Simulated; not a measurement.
# I on the Cl site in SrCl₂: how the atoms around it move

I on the Cl site in SrCl₂, a crystal with space group Fm3̄m: neutral, in a supercell of 54 atoms. The atoms were relaxed with PBEsol.

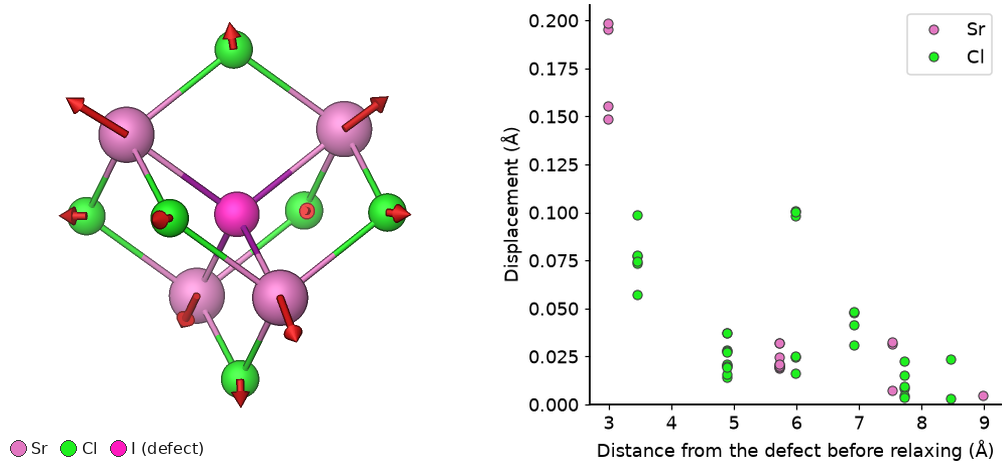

Left: the surroundings of the defect before relaxing, with arrows 8 times as long as the displacements. Right: how far each other atom moves.

The nearest neighbours of the I atom are four Sr. Their distance from it grows from 2.99 to 3.17 Å on average. The largest displacement of another atom is 0.20 Å; beyond 4.9 Å, half the shortest distance between a defect and its periodic image, no atom moves by more than 0.11 Å.

Cost of the run (relaxation of atoms, PBEsol, Sr18ICl35, 54 atoms, k-mesh 1×1×1, cutoff 420 eV): 67 s of wall time on 4 threads of Arm Neoverse V2, shared host.
